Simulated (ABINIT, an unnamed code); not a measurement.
# CsH (Fm-3m): the gap against temperature, part 3 of 5

Wanted: the electron-phonon correction to the gap of CsH (Fm-3m).

ABINIT 10.8.3; DFT LDA, scalar-relativistic, plane waves, PseudoDojo norm-conserving pseudopotentials.

So far, highest frequency (cm⁻¹): step 7 (interpolated phonon bands) 740. The relaxed cell has a = 6.095 Å (conventional setting).

The database entry behind the starting cell differs from later determinations by our own check (0.1 to 0.3 % short, probably kX units), so it need not match the best structure at ambient conditions.

## Step 9: Zone-centre analysis

anaddb reads the merged derivatives, imposes the acoustic sum rule and charge neutrality, and adds the LO-TO term along chosen directions.

anaddb.abi

```
ddb_filepath "gamma_DDB"
output_file "anaddb.abo"
outdata_prefix "anaddb"
asr 1
chneut 1
enunit 2
eivec 1
nph1l 1
qph1l 0.0 0.0 0.0 1.0
dieflag 1
nph2l 3
qph2l 
    1.0 0.0 0.0 0.0
    0.0 0.0 1.0 0.0
    1.0 1.0 1.0 0.0
```

mrgddb.in

```
gamma_DDB
merged
2
dfpt_gammao_DS2_DDB
gso_DDB
```

The run is started by

```
> mrgddb < mrgddb.in > mrgddb.log
> OMP_NUM_THREADS=1 anaddb anaddb.abi > anaddb.log
```

Numbers of over 12 decimals in the logs are rounded to 6 here.

anaddb.abo, the main output file:

```text
[banners, grids, parts of the stress and lines that vanish by symmetry left out]
-outvars_anaddb: echo values of input variables ----------------------

 Flags :
[...]
Dielectric Tensor and Effective Charges
[...]
Effective charge tensors after
[...]
Phonon wavevector (reduced coordinates) :  0.00000  0.00000  0.00000
 Phonon energies in Hartree :
[...]
Phonon energies in meV     :
-  0.000000E+00  0.000000E+00  0.000000E+00  5.606488E+01  5.606488E+01
-  5.606488E+01
 Phonon frequencies in cm-1    :
-  0.000000E+00  0.000000E+00  0.000000E+00  4.521938E+02  4.521938E+02
-  4.521938E+02
 Phonon frequencies in Thz     :
-  0.000000E+00  0.000000E+00  0.000000E+00  1.355643E+01  1.355643E+01
-  1.355643E+01
 Phonon energies in Kelvin  :
-  0.000000E+00  0.000000E+00  0.000000E+00  6.506059E+02  6.506059E+02
-  6.506059E+02
[...]
-  1  0.00000000E+00  0.00000000E+00  2.02398817E-03
-     0.00000000E+00  0.00000000E+00  0.00000000E+00
-  2  0.00000000E+00  0.00000000E+00  2.02399343E-03
-     0.00000000E+00  0.00000000E+00  0.00000000E+00
[...]
-  1  0.00000000E+00  2.02398817E-03  0.00000000E+00
-     0.00000000E+00  0.00000000E+00  0.00000000E+00
-  2  0.00000000E+00  2.02399343E-03  0.00000000E+00
-     0.00000000E+00  0.00000000E+00  0.00000000E+00
[...]
-  1  2.02398818E-03  0.00000000E+00  0.00000000E+00
-     0.00000000E+00  0.00000000E+00  0.00000000E+00
-  2  2.02399343E-03  0.00000000E+00  0.00000000E+00
-     0.00000000E+00  0.00000000E+00  0.00000000E+00
[...]
-  1  0.00000000E+00  0.00000000E+00 -1.76260525E-04
-     0.00000000E+00  0.00000000E+00  0.00000000E+00
-  2 -2.14024407E-06  6.35729199E-06  2.32413834E-02
-     0.00000000E+00  0.00000000E+00  0.00000000E+00
[...]
-  1  0.00000000E+00  1.76260525E-04  0.00000000E+00
-     0.00000000E+00  0.00000000E+00  0.00000000E+00
-  2 -5.79601115E-07 -2.32413835E-02  6.35723864E-06
-     0.00000000E+00  0.00000000E+00  0.00000000E+00
[...]
-  1  1.76260531E-04  0.00000000E+00  0.00000000E+00
-     0.00000000E+00  0.00000000E+00  0.00000000E+00
-  2 -2.32413843E-02  5.79015668E-07 -2.14040253E-06
-     0.00000000E+00  0.00000000E+00  0.00000000E+00
[...]
-     1          0.000000    -0.000000    -0.000002     0.000002
-     2         -0.000000    -0.000002     0.000000     0.000002
-     3         -0.000002     0.000000     0.000000     0.000002
-     4          0.000107    -0.000319    -1.165665     1.165665
-     5          0.000029     1.165665    -0.000319     1.165665
-     6          1.165665    -0.000029     0.000107     1.165665
[...]
-   1     Real    0.0000E+00  0.0000E+00  0.0000E+00  0.0000E+00  0.0000E+00  0.0000E+00  0.0000E+00
[...]
-   2     Real    0.0000E+00  0.0000E+00  0.0000E+00  0.0000E+00  0.0000E+00  0.0000E+00  0.0000E+00
[...]
-   3     Real    0.0000E+00  0.0000E+00  0.0000E+00  0.0000E+00  0.0000E+00  0.0000E+00  0.0000E+00
[...]
-   4     Real    6.2244E-12  5.4918E-11  7.3400E-04 -1.8489E-11 -6.7592E-08  2.0077E-07  7.3400E-04
[...]
-   5     Real    4.5649E-13  7.3400E-04  5.4917E-11  1.8305E-08 -5.0069E-12 -2.0077E-07  7.3400E-04
[...]
-   6     Real    7.3400E-04  4.5557E-13  6.2253E-12 -1.8286E-08  6.7597E-08 -1.6841E-12  7.3400E-04
[...]
Phonon at Gamma, with non-analyticity in the
[...]
Phonon energies in Hartree :
[...]
Phonon energies in meV     :
-  0.000000E+00  0.000000E+00  0.000000E+00  5.606488E+01  5.606488E+01
-  8.972165E+01
 Phonon frequencies in cm-1    :
-  0.000000E+00  0.000000E+00  0.000000E+00  4.521938E+02  4.521938E+02
-  7.236539E+02
 Phonon frequencies in Thz     :
-  0.000000E+00  0.000000E+00  0.000000E+00  1.355643E+01  1.355643E+01
-  2.169460E+01
 Phonon energies in Kelvin  :
-  0.000000E+00  0.000000E+00  0.000000E+00  6.506059E+02  6.506059E+02
-  1.041176E+03
[...]
-  1  0.00000000E+00  0.00000000E+00  2.02398817E-03
-     0.00000000E+00  0.00000000E+00  0.00000000E+00
-  2  0.00000000E+00  0.00000000E+00  2.02399343E-03
-     0.00000000E+00  0.00000000E+00  0.00000000E+00
[...]
Phonon at Gamma, with non-analyticity in the
[...]
Phonon energies in Hartree :
[...]
Phonon energies in meV     :
-  0.000000E+00  0.000000E+00  0.000000E+00  5.606488E+01  5.606488E+01
-  8.972165E+01
 Phonon frequencies in cm-1    :
-  0.000000E+00  0.000000E+00  0.000000E+00  4.521938E+02  4.521938E+02
-  7.236539E+02
 Phonon frequencies in Thz     :
-  0.000000E+00  0.000000E+00  0.000000E+00  1.355643E+01  1.355643E+01
-  2.169460E+01
 Phonon energies in Kelvin  :
-  0.000000E+00  0.000000E+00  0.000000E+00  6.506059E+02  6.506059E+02
-  1.041176E+03
[...]
Phonon at Gamma, with non-analyticity in the
[...]
Phonon energies in Hartree :
[...]
Phonon energies in meV     :
-  0.000000E+00  0.000000E+00  0.000000E+00  5.606488E+01  5.606488E+01
-  8.972165E+01
 Phonon frequencies in cm-1    :
-  0.000000E+00  0.000000E+00  0.000000E+00  4.521938E+02  4.521938E+02
-  7.236539E+02
 Phonon frequencies in Thz     :
-  0.000000E+00  0.000000E+00  0.000000E+00  1.355643E+01  1.355643E+01
-  2.169460E+01
 Phonon energies in Kelvin  :
-  0.000000E+00  0.000000E+00  0.000000E+00  6.506059E+02  6.506059E+02
-  1.041176E+03
[...]
-  1  1.64126048E-05 -2.02335900E-03 -4.77194172E-05
-     0.00000000E+00  0.00000000E+00  0.00000000E+00
-  2  1.64137318E-05 -2.02336317E-03 -4.77184568E-05
-     0.00000000E+00  0.00000000E+00  0.00000000E+00
[...]
-  1  2.02388757E-03  1.61309220E-05  1.21261813E-05
-     0.00000000E+00  0.00000000E+00  0.00000000E+00
-  2  2.02389175E-03  1.61298809E-05  1.21251298E-05
-     0.00000000E+00  0.00000000E+00  0.00000000E+00
[...]
-  1  2.99662487E-05  1.06920139E-04 -1.36886387E-04
-     0.00000000E+00  0.00000000E+00  0.00000000E+00
-  2 -3.95129356E-03 -1.40982897E-02  1.80495832E-02
-     0.00000000E+00  0.00000000E+00  0.00000000E+00
[...]
-  1  1.40761763E-04 -9.63324144E-05 -4.44293490E-05
-     0.00000000E+00  0.00000000E+00  0.00000000E+00
-  2 -1.85605831E-02  1.27022121E-02  5.85837094E-03
-     0.00000000E+00  0.00000000E+00  0.00000000E+00
[...]
Direction                     Dielectric constant
[...]
0.00000   0.00000   1.00000      9.33252025
   1.00000   1.00000   1.00000      9.33252025
-
```

This step gave:

```yaml
mean_static_dielectric_constant: 9.332
highest_mode_moved_by_the_lo_to_term: 723.6 cm⁻¹
```

No LO-TO term; unit eigenvectors of the mass-weighted matrix, from anaddb's displacements. The modes at Γ (shares of kinetic energy by element, %):

```tsv
mode	frequency (cm⁻¹)	symmetry	Cs %	H %
1	0.0	acoustic	99	1
2	0.0	acoustic	99	1
3	0.0	acoustic	99	1
4	452.2	T1u	1	99
5	452.2	T1u	1	99
6	452.2	T1u	1	99
```

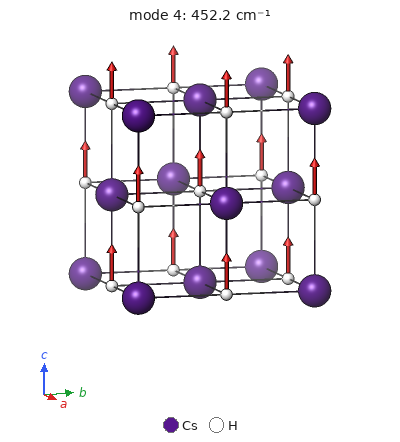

Displacement patterns of mode 4 at Γ; arrows are exaggerated. Some periodic images of atoms are drawn too.

Trace of the oscillator strength, degenerate modes summed. Infrared lines, with heights relative to the strongest:

```tsv
position (cm⁻¹)	lines merged	IR intensity, relative
452	3	100
```

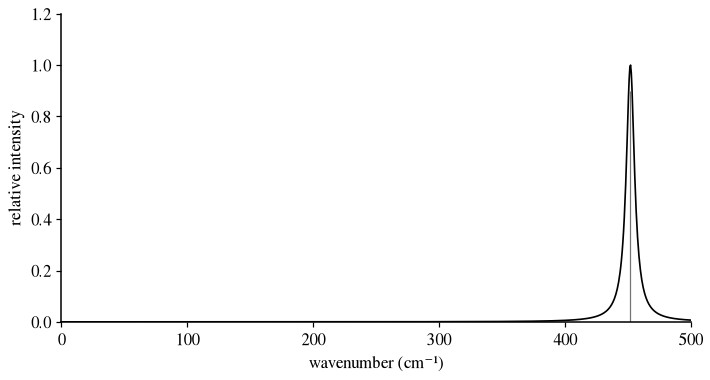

The infrared spectrum, broadened with Lorentzians of width 8 cm⁻¹; bars mark the lines.

Static dielectric tensor (ions relaxed, fixed cell):

```
9.33 0.00 0.00
0.00 9.33 0.00
0.00 0.00 9.33
```

## Step 10: Levels on a dense mesh

The self-energy needs states at k+q for every q of the fine mesh, and a few empty bands; the higher ones come from a Sternheimer equation.

nscf.abi

```
# bands on a dense mesh
iscf -2
getden_filepath "gso_DEN"
tolwfr 1.0d-16
nbdbuf 2
prtwf 1

# basis, mesh and filling
ecut 31.0
ngkpt 12 12 12
nshiftk 1
shiftk 0.0 0.0 0.0
istwfk *1
occopt 1
nband 13
nstep 100
diemac 9.0
prtebands 0
prtgsr 0
useylm 1

# cell and atoms
acell 8.144209113 8.144209113 8.144209113
rprim 
    -0.7071067812 0.0 0.7071067812
    0.0 0.7071067812 0.7071067812
    -0.7071067812 0.7071067812 0.0
ntypat 2
znucl 55 1
natom 2
typat 1 2
xred 
    0.0 0.0 0.0
    0.5 0.5 0.5
pp_dirpath "./pseudo"
pseudos "Cs.upf, H.upf"
```

The run is started by

```
> OMP_NUM_THREADS=1 mpirun -n 2 abinit nscf.abi > nscf.log
```

nscf.abo, the main output file:

```text
[banners, grids, parts of the stress and lines that vanish by symmetry left out]
- input  file    -> nscf.abi
- output file    -> nscf.abo
- root for input  files -> nscfi
[...]
Symmetries : space group Fm -3 m (#225); Bravais cF (face-center cubic)
[...]
mpw =        3178          nfft =       91125          nkpt =          72
[...]
== DATASET  1 ==================================================================
[...]
cutoff_energies: {ecut:  31.0, pawecutdg:  -1.0, }
[...]
-outvars: echo values of variables after computation
            acell      8.1442091130E+00  8.1442091130E+00  8.1442091130E+00 Bohr
================================================================================
```

(Part 3 of 5 ends here.)

[Host names and launcher messages were left out of these logs when they were recorded.]

[Logs are printed without paths, hosts, clocks, repeated set-up lines and the standing remarks that a program may print on its own settings, such as how far it seeks lower states.]

[Hosts, paths, dates, database ids (printed as entryN), source tags and the programs' standing remarks are cut or masked in the printed files.]
